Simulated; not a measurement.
# NiTe2 (P-3m1): energies of magnetic orders

Aim: at the geometry relaxed with parallel moments, start NiTe2 (P-3m1) in several magnetic orders and compare their energies.

The COD entry's cell or inner coordinates are ideal or old and differ from later refinements, so a difference from it is no clean test against experiment.

Method: DFT PBE, scalar-relativistic, plane waves, PAW.

The runs add the D3(BJ) dispersion term to the functional named.

## 1. The starting structure

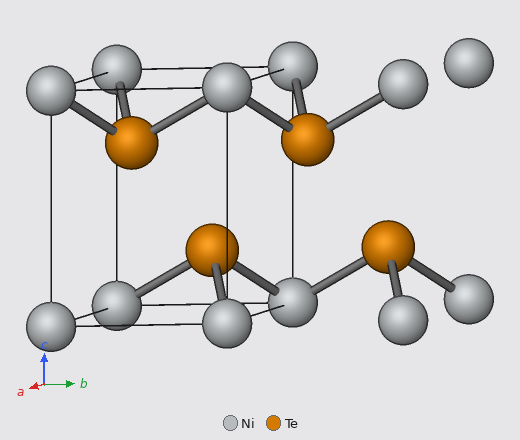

Start, viewed slightly off an axis; nickel light grey, tellurium orange. 1×2×1 cells are drawn. Atoms on the faces are drawn again on the opposite ones.

Coordinates:

```cif
data_structure
_symmetry_space_group_name_H-M 'P 1'
_symmetry_Int_Tables_number 1
_cell_length_a 3.8372
_cell_length_b 3.8372
_cell_length_c 5.1357
_cell_angle_alpha 90.000
_cell_angle_beta 90.000
_cell_angle_gamma 120.000
_cell_volume 65.49
loop_
_atom_site_label
_atom_site_type_symbol
_atom_site_fract_x
_atom_site_fract_y
_atom_site_fract_z
_atom_site_occupancy
Ni1 Ni 0.00000 0.00000 0.00000 1
Te1 Te 0.33333 0.66667 0.25545 1
Te2 Te 0.66667 0.33333 0.74455 1
```

This cell comes from an earlier session at PBE: 21.830 Å³/atom at 0.00 GPa, on a 10×10×6 mesh.

## 2. Ferromagnetic, larger cell

File input.yaml:

```yaml
crystal:
  lattice:
    - [3.8372493392, 0.0, 0.0]
    - [-1.9186246696, 3.3231554084, 0.0]
    - [0.0, 0.0, 10.2714402968]
  atoms:
    - { symbol: Ni, position: [0.0, 0.0, 0.0], spin: 4.0 }
    - { symbol: Te, position: [0.3333333333, 0.6666666667, 0.1277233692] }
    - { symbol: Te, position: [0.6666666667, 0.3333333333, 0.3722766308] }
    - { symbol: Ni, position: [0.0, 0.0, 0.5], spin: 4.0 }
    - { symbol: Te, position: [0.3333333333, 0.6666666667, 0.6277233692] }
    - { symbol: Te, position: [0.6666666667, 0.3333333333, 0.8722766308] }
basis:
  ecutwfc: 420
  ecutrho_ratio: 4
kpoints:
  mp_grid: { grid: [10, 10, 4] }
hamiltonian:
  xc: pbe
  dispersion: d3bj
scf:
  occupations: { method: gaussian, width: 0.05 }
  lower_state_search: "off"
output:
  forces: true
  stress: true
  eigenvalues: true
  populations: true
magnetization:
  spin_polarized: true
```

Launch:

```console
dft run input.yaml --threads 4 --pin off --max-ram 10240MiB --backend cpu --events-out ev --progress --plain --runs-dir out
```

The program printed, cut to the lines that bear on the results:

```text
Warning: RAYON_NUM_THREADS=4 ignored (pool sized by the plan → 4); use --threads N
[...]
Pseudopotentials: kind: paw
Pseudopotential: Ni, paw, valence charge 18, recommended cutoff 420 eV (normal), Ni.paw
Pseudopotential: Te, paw, valence charge 16, recommended cutoff 420 eV (normal), Te.paw
Functional definition: PBE
[...]
Crystal: 6 atoms, lattice volume = 130.979 Å³
Basis set: ecut = 420 eV, 2579 PW (Γ), exchange–correlation on 54×54×144 points (8 copies of the dense FFT grid, shifted against one another)
Bands: 65, of which v1, the nominal top of the filled ones, is band 50 counted from 1 (49 counted from 0)
Symmetry: 24 space group operations
Space group: P-3m1 (ITA 164), of the structure as read, at distance tolerance 5.1e-5 Å
Magnetic group: BNS 164.85 (UNI 1315), of the structure as read, at distance tolerance 5.1e-5 Å
k-points: 50 of 400
[...]
Starting moments: Σ|m| = 8 μB on 2 of 6 sites
[...]
SCF iter   1: F=—  HF=-39601.281645 eV  |F-HF|=—  |Δ(HF+E_count)|=         —  Δρ=2.48e-1 (↑1.25e-1 ↓2.48e-1)  dr2=2.31e1  dr2_m=4.16e1  M=1.038 μB ∫|m|=1.407 μB  β_m=0.30  ethr=3.10e-3  ⟨swp⟩=7.7  Hψ=26380  notcnv=0  defer=42
[...]
spin=Collinear: Kerker preconditioning applied to the charge; magnetization (m = ρ↑ − ρ↓) channel mixes plain (no charge-response kernel on spin).
[...]
spin-set hold released at iteration 6 (site moments contracting): the magnetisation degrees of freedom join the quasi-Newton model from the next iteration; the mixer history was flushed
[...]
WARN: the starting moments were not kept: the SCF closed with an absolute magnetisation of 4.0e-6 μB, where they sum to 8 μB in size (2 sites). That is at most 0.1 of that sum. Measured as dr2_m measures the in/out step, that magnetisation stands 9.1e-13 eV from none, at or under the [...]
SCF converged after 17 iterations
Magnetization: 0.0000 μB (50.0000 up, 50.0000 down)
Absolute magnetization: 0.0000 μB (∫|ρ↑−ρ↓|, with the PAW one-centre terms)
Spin contamination: 0.0000 ħ² per cell (⟨S²⟩ above its minimum at these occupations)
Per-site moments (μB) at R_I (Å): [(4.3812153033414994e-7, 1.062077377625921), (2.1737416620098288e-7, 1.062077377625921), (2.173741660671921e-7, 1.062077377625921), (4.381215303919672e-7, 1.062077377625921), (2.1737416621389982e-7, 1.062077377625921), (2.1737416602576943e-7, 1.062077377625921)]
Free energy (F): -39603.552240 eV
[...]
E sigma→0 (E₀):  -39603.550631 eV
Entropy (-TS):   -0.003217 eV (-0.536 meV/atom)
Fermi energy:    13.048721 eV
[...]
--- Forces (eV/Å), atoms counted from 1 ---
  atom   1  Ni     0.00000000     0.00000000     0.00000000
  atom   2  Te    -0.00000000     0.00000000     0.01602447
  atom   3  Te     0.00000000     0.00000000    -0.01602447
  atom   4  Ni     0.00000000     0.00000000    -0.00000000
  atom   5  Te    -0.00000000     0.00000000     0.01602447
  atom   6  Te     0.00000000     0.00000000    -0.01602447
[...]
--- Stress (GPa, compression-positive) ---
        0.061221       0.000000      -0.000000
       -0.000000       0.061221       0.000000
       -0.000000       0.000000      -0.250998
  P = ⅓ Tr σ = -0.0429 GPa (-0.429 kbar)
--- Band table (eV; the first three rows and the last of 100) ---
[...]
--- Löwdin populations: 6 sites ---
  site symbol       q [e]    m [muB]
     0     Ni     17.5960     0.0000
     1     Te     16.0398     0.0000
     2     Te     16.0398     0.0000
     3     Ni     17.5960     0.0000
     4     Te     16.0398     0.0000
     5     Te     16.0398     0.0000
  spilling = 0.006489 (of n_electrons = 100.000000)
```

Wall time 13 s (4 threads of Intel Xeon Platinum 8559C (Emerald Rapids), shared host); peak memory 0.94 GiB.

This gives: volume 21.830 Å³/atom, pressure -0.04 GPa, a metal on this mesh, no moment left.

## 3. Antiferromagnetic, propagation vector (0, 0, 1/2)

Edit input.yaml of step 2 so:

```diff
@@ -9,3 +9,3 @@
     - { symbol: Te, position: [0.6666666667, 0.3333333333, 0.3722766308] }
-    - { symbol: Ni, position: [0.0, 0.0, 0.5], spin: 4.0 }
+    - { symbol: Ni, position: [0.0, 0.0, 0.5], spin: -4.0 }
     - { symbol: Te, position: [0.3333333333, 0.6666666667, 0.6277233692] }
```

Launch:

```console
dft run input.yaml --threads 4 --pin off --max-ram 10240MiB --backend cpu --events-out ev --progress --plain --runs-dir out
```

The program printed, cut to the lines that bear on the results:

```text
Warning: RAYON_NUM_THREADS=4 ignored (pool sized by the plan → 4); use --threads N
[...]
Pseudopotentials: kind: paw
Pseudopotential: Ni, paw, valence charge 18, recommended cutoff 420 eV (normal), Ni.paw
Pseudopotential: Te, paw, valence charge 16, recommended cutoff 420 eV (normal), Te.paw
Functional definition: PBE
[...]
Crystal: 6 atoms, lattice volume = 130.979 Å³
Basis set: ecut = 420 eV, 2579 PW (Γ), exchange–correlation on 54×54×144 points (8 copies of the dense FFT grid, shifted against one another)
Bands: 65, of which v1, the nominal top of the filled ones, is band 50 counted from 1 (49 counted from 0)
Symmetry: 12 space group operations
Space group: P-3m1 (ITA 164), of the structure as read, at distance tolerance 5.1e-5 Å
Magnetic group: BNS 164.90 (UNI 1320), of the structure as read, at distance tolerance 5.1e-5 Å
k-points: 50 of 400
[...]
Starting moments: Σ|m| = 8 μB on 2 of 6 sites
Starting magnetic order: antiferromagnet; a translation exchanges its spin sublattices: spin-degenerate at every k-point
[...]
WARN: the starting moments were not kept: the SCF closed with an absolute magnetisation of 7.7e-6 μB, where they sum to 8 μB in size (2 sites). That is at most 0.1 of that sum. Measured as dr2_m measures the in/out step, that magnetisation stands 2.0e-12 eV from none, at or under the [...]
Free energy (F): -39603.552240 eV
[...]
E sigma→0 (E₀):  -39603.550632 eV
Entropy (-TS):   -0.003217 eV (-0.536 meV/atom)
Fermi energy:    13.048723 eV
[...]
--- Forces (eV/Å), atoms counted from 1 ---
  atom   1  Ni     0.00000000    -0.00000000     0.00000000
  atom   2  Te    -0.00000000     0.00000000     0.01602699
  atom   3  Te     0.00000000     0.00000000    -0.01602699
  atom   4  Ni     0.00000000    -0.00000000     0.00000000
  atom   5  Te    -0.00000000     0.00000000     0.01602699
  atom   6  Te     0.00000000     0.00000000    -0.01602699
[...]
--- Stress (GPa, compression-positive) ---
        0.061225      -0.000000      -0.000000
       -0.000000       0.061225       0.000000
       -0.000000       0.000000      -0.250999
  P = ⅓ Tr σ = -0.0428 GPa (-0.428 kbar)
--- Band table (eV; the first three rows and the last of 100) ---
[...]
--- Löwdin populations: 6 sites ---
  site symbol       q [e]    m [muB]
     0     Ni     17.5960    -0.0000
     1     Te     16.0398     0.0000
     2     Te     16.0398    -0.0000
     3     Ni     17.5960     0.0000
     4     Te     16.0398    -0.0000
     5     Te     16.0398     0.0000
  spilling = 0.006489 (of n_electrons = 100.000000)
```

It took 7.7 s on 4 threads of Intel Xeon Platinum 8559C (Emerald Rapids), shared host; peak memory 0.91 GiB.

Result: volume 21.830 Å³/atom, pressure -0.04 GPa, no gap, no moment left.

In this order, neighbours among magnetic atoms: 6 of 6 parallel, 0 of 2 parallel (shell by shell, nearest first).

## 4. Ferromagnetic, larger cell

File input.yaml:

```yaml
crystal:
  lattice:
    - [-3.8372493392, 0.0, 0.0]
    - [0.0, 0.0, -5.1357201484]
    - [0.0, -6.6463108167, 0.0]
  atoms:
    - { symbol: Ni, position: [0.0, 0.0, 0.0], spin: 4.0 }
    - { symbol: Te, position: [0.0, -0.2554467383, -0.3333333333] }
    - { symbol: Te, position: [-0.5, -0.7445532617, -0.1666666667] }
    - { symbol: Ni, position: [0.5, 0.0, 0.5], spin: 4.0 }
    - { symbol: Te, position: [0.5, -0.2554467383, 0.1666666667] }
    - { symbol: Te, position: [0.0, -0.7445532617, 0.3333333333] }
basis:
  ecutwfc: 420
  ecutrho_ratio: 4
kpoints:
  mp_grid: { grid: [10, 8, 6] }
hamiltonian:
  xc: pbe
  dispersion: d3bj
scf:
  occupations: { method: gaussian, width: 0.05 }
  lower_state_search: "off"
output:
  forces: true
  stress: true
  eigenvalues: true
  populations: true
magnetization:
  spin_polarized: true
```

Launch:

```console
dft run input.yaml --threads 4 --pin off --max-ram 10240MiB --backend cpu --events-out ev --progress --plain --runs-dir out
```

The program printed, cut to the lines that bear on the results:

```text
Warning: RAYON_NUM_THREADS=4 ignored (pool sized by the plan → 4); use --threads N
[...]
Pseudopotentials: kind: paw
Pseudopotential: Ni, paw, valence charge 18, recommended cutoff 420 eV (normal), Ni.paw
Pseudopotential: Te, paw, valence charge 16, recommended cutoff 420 eV (normal), Te.paw
Functional definition: PBE
[...]
Crystal: 6 atoms, lattice volume = 130.979 Å³
Basis set: ecut = 420 eV, 2559 PW (Γ), exchange–correlation on 54×72×90 points (8 copies of the dense FFT grid, shifted against one another)
Bands: 65, of which v1, the nominal top of the filled ones, is band 50 counted from 1 (49 counted from 0)
Symmetry: 8 space group operations
Space group: P-3m1 (ITA 164), of the structure as read, at distance tolerance 5.1e-5 Å
Magnetic group: BNS 164.85 (UNI 1315), of the structure as read, at distance tolerance 5.1e-5 Å
k-points: 156 of 480
[...]
Starting moments: Σ|m| = 8 μB on 2 of 6 sites
[...]
WARN: the starting moments were not kept: the SCF closed with an absolute magnetisation of 8.4e-6 μB, where they sum to 8 μB in size (2 sites). That is at most 0.1 of that sum. Measured as dr2_m measures the in/out step, that magnetisation stands 4.1e-11 eV from none, at or under the [...]
Free energy (F): -39603.546803 eV
[...]
E sigma→0 (E₀):  -39603.545103 eV
Entropy (-TS):   -0.003400 eV (-0.567 meV/atom)
Fermi energy:    13.059104 eV
[...]
--- Forces (eV/Å), atoms counted from 1 ---
  atom   1  Ni    -0.00000000     0.00000000    -0.00000000
  atom   2  Te     0.00000000    -0.03814848     0.00127150
  atom   3  Te    -0.00000000     0.03814848    -0.00127150
  atom   4  Ni    -0.00000000     0.00000000     0.00000000
  atom   5  Te     0.00000000    -0.03814848     0.00127150
  atom   6  Te    -0.00000000     0.03814848    -0.00127150
[...]
--- Stress (GPa, compression-positive) ---
        0.151926      -0.000000      -0.000000
       -0.000000       0.216094      -0.039030
       -0.000000      -0.039031      -0.380517
  P = ⅓ Tr σ = -0.0042 GPa (-0.042 kbar)
--- Band table (eV; the first three rows and the last of 312) ---
[...]
--- Löwdin populations: 6 sites ---
  site symbol       q [e]    m [muB]
     0     Ni     17.5945     0.0000
     1     Te     16.0405    -0.0000
     2     Te     16.0405    -0.0000
     3     Ni     17.5945     0.0000
     4     Te     16.0405    -0.0000
     5     Te     16.0405    -0.0000
  spilling = 0.006488 (of n_electrons = 100.000000)
```

It took 40 s on 4 threads of Intel Xeon Platinum 8559C (Emerald Rapids), shared host; peak memory 1.8 GiB.

Read off: volume 21.830 Å³/atom, pressure 0.00 GPa, a metal on this mesh, no moment left.

## 5. Antiferromagnetic, propagation vector (0, 1/2, 0)

Edit input.yaml of step 4 so:

```diff
@@ -9,3 +9,3 @@
     - { symbol: Te, position: [-0.5, -0.7445532617, -0.1666666667] }
-    - { symbol: Ni, position: [0.5, 0.0, 0.5], spin: 4.0 }
+    - { symbol: Ni, position: [0.5, 0.0, 0.5], spin: -4.0 }
     - { symbol: Te, position: [0.5, -0.2554467383, 0.1666666667] }
```

Launch:

```console
dft run input.yaml --threads 4 --pin off --max-ram 10240MiB --backend cpu --events-out ev --progress --plain --runs-dir out
```

The program printed, cut to the lines that bear on the results:

```text
Warning: RAYON_NUM_THREADS=4 ignored (pool sized by the plan → 4); use --threads N
[...]
Pseudopotentials: kind: paw
Pseudopotential: Ni, paw, valence charge 18, recommended cutoff 420 eV (normal), Ni.paw
Pseudopotential: Te, paw, valence charge 16, recommended cutoff 420 eV (normal), Te.paw
Functional definition: PBE
[...]
Crystal: 6 atoms, lattice volume = 130.979 Å³
Basis set: ecut = 420 eV, 2559 PW (Γ), exchange–correlation on 54×72×90 points (8 copies of the dense FFT grid, shifted against one another)
Bands: 65, of which v1, the nominal top of the filled ones, is band 50 counted from 1 (49 counted from 0)
Symmetry: 4 space group operations
Space group: P2/m (ITA 10), of the structure as read, at distance tolerance 5.1e-5 Å
Magnetic group: BNS 10.49 (UNI 56), of the structure as read, at distance tolerance 5.1e-5 Å
k-points: 156 of 480
[...]
Starting moments: Σ|m| = 8 μB on 2 of 6 sites
Starting magnetic order: antiferromagnet; a translation exchanges its spin sublattices: spin-degenerate at every k-point
[...]
WARN: the starting moments were not kept: the SCF closed with an absolute magnetisation of 5.8e-6 μB, where they sum to 8 μB in size (2 sites). That is at most 0.1 of that sum. Measured as dr2_m measures the in/out step, that magnetisation stands 1.6e-11 eV from none, at or under the [...]
Free energy (F): -39603.546803 eV
[...]
E sigma→0 (E₀):  -39603.545103 eV
Entropy (-TS):   -0.003400 eV (-0.567 meV/atom)
Fermi energy:    13.059104 eV
[...]
--- Forces (eV/Å), atoms counted from 1 ---
  atom   1  Ni     0.00000000     0.00000000     0.00000000
  atom   2  Te     0.00000000    -0.03814138     0.00127578
  atom   3  Te    -0.00000000     0.03815519    -0.00127102
  atom   4  Ni    -0.00000000     0.00000000     0.00000000
  atom   5  Te     0.00000000    -0.03815519     0.00127102
  atom   6  Te    -0.00000000     0.03814138    -0.00127578
[...]
--- Stress (GPa, compression-positive) ---
        0.151927      -0.000000      -0.000000
       -0.000000       0.216093      -0.039030
       -0.000000      -0.039030      -0.380509
  P = ⅓ Tr σ = -0.0042 GPa (-0.042 kbar)
--- Band table (eV; the first three rows and the last of 312) ---
[...]
--- Löwdin populations: 6 sites ---
  site symbol       q [e]    m [muB]
     0     Ni     17.5945     0.0000
     1     Te     16.0405     0.0000
     2     Te     16.0405    -0.0000
     3     Ni     17.5945    -0.0000
     4     Te     16.0405    -0.0000
     5     Te     16.0405     0.0000
  spilling = 0.006488 (of n_electrons = 100.000000)
```

Wall time 45 s (4 threads of Intel Xeon Platinum 8559C (Emerald Rapids), shared host); peak memory 1.8 GiB.

In short: volume 21.830 Å³/atom, pressure 0.00 GPa, no gap, no moment left.

In this order, neighbours among magnetic atoms: 2 of 6 parallel, 2 of 2 parallel (shell by shell, nearest first).

## 6. Ferromagnetic, larger cell

File input.yaml:

```yaml
crystal:
  lattice:
    - [-1.9186246696, 3.3231554084, 5.1357201484]
    - [1.9186246696, -3.3231554084, 5.1357201484]
    - [1.9186246696, 3.3231554084, -5.1357201484]
  atoms:
    - { symbol: Ni, position: [0.0, 0.0, 0.0], spin: 4.0 }
    - { symbol: Te, position: [0.4610567025, 0.1277233692, 0.3333333333] }
    - { symbol: Te, position: [0.5389432975, 0.8722766308, 0.6666666667] }
    - { symbol: Ni, position: [0.5, 0.5, 0.0], spin: 4.0 }
    - { symbol: Te, position: [0.9610567025, 0.6277233692, 0.3333333333] }
    - { symbol: Te, position: [1.0389432975, 1.3722766308, 0.6666666667] }
basis:
  ecutwfc: 420
  ecutrho_ratio: 4
kpoints:
  mp_grid: { grid: [10, 10, 10] }
hamiltonian:
  xc: pbe
  dispersion: d3bj
scf:
  occupations: { method: gaussian, width: 0.05 }
  lower_state_search: "off"
output:
  forces: true
  stress: true
  eigenvalues: true
  populations: true
magnetization:
  spin_polarized: true
```

Launch:

```console
dft run input.yaml --threads 4 --pin off --max-ram 10240MiB --backend cpu --events-out ev --progress --plain --runs-dir out
```

The program printed, cut to the lines that bear on the results:

```text
Warning: RAYON_NUM_THREADS=4 ignored (pool sized by the plan → 4); use --threads N
[...]
Pseudopotentials: kind: paw
Pseudopotential: Ni, paw, valence charge 18, recommended cutoff 420 eV (normal), Ni.paw
Pseudopotential: Te, paw, valence charge 16, recommended cutoff 420 eV (normal), Te.paw
Functional definition: PBE
[...]
Crystal: 6 atoms, lattice volume = 130.979 Å³
Basis set: ecut = 420 eV, 2537 PW (Γ), exchange–correlation on 90×90×90 points (8 copies of the dense FFT grid, shifted against one another)
Bands: 65, of which v1, the nominal top of the filled ones, is band 50 counted from 1 (49 counted from 0)
Symmetry: 8 space group operations
Space group: P-3m1 (ITA 164), of the structure as read, at distance tolerance 5.1e-5 Å
Magnetic group: BNS 164.85 (UNI 1315), of the structure as read, at distance tolerance 5.1e-5 Å
k-points: 282 of 1000
[...]
Starting moments: Σ|m| = 8 μB on 2 of 6 sites
[...]
WARN: the starting moments were not kept: the SCF closed with an absolute magnetisation of 1.3e-5 μB, where they sum to 8 μB in size (2 sites). That is at most 0.1 of that sum. Measured as dr2_m measures the in/out step, that magnetisation stands 5.4e-11 eV from none, at or under the [...]
Free energy (F): -39603.542080 eV
[...]
E sigma→0 (E₀):  -39603.539650 eV
Entropy (-TS):   -0.004861 eV (-0.810 meV/atom)
Fermi energy:    13.078221 eV
[...]
--- Forces (eV/Å), atoms counted from 1 ---
  atom   1  Ni     0.00000000     0.00000000     0.00000000
  atom   2  Te    -0.00000000    -0.00369046    -0.00100850
  atom   3  Te     0.00000000     0.00369046     0.00100850
  atom   4  Ni     0.00000000     0.00000000    -0.00000000
  atom   5  Te    -0.00000000    -0.00369046    -0.00100850
  atom   6  Te     0.00000000     0.00369046     0.00100850
[...]
--- Stress (GPa, compression-positive) ---
        0.107423      -0.000000      -0.000000
       -0.000000       0.153245       0.013649
       -0.000000       0.013649      -0.228897
  P = ⅓ Tr σ = 0.0106 GPa (0.106 kbar)
--- Band table (eV; the first three rows and the last of 564) ---
[...]
--- Löwdin populations: 6 sites ---
  site symbol       q [e]    m [muB]
     0     Ni     17.5955    -0.0000
     1     Te     16.0402    -0.0000
     2     Te     16.0402    -0.0000
     3     Ni     17.5955    -0.0000
     4     Te     16.0402    -0.0000
     5     Te     16.0402    -0.0000
  spilling = 0.006481 (of n_electrons = 100.000000)
```

Run time: 69 s. Hardware: 4 threads of Intel Xeon Platinum 8559C (Emerald Rapids), shared host; peak memory 2.8 GiB.

Result: volume 21.830 Å³/atom, pressure 0.01 GPa, a metal on this mesh, no moment left.

[end of part 1 of 2]
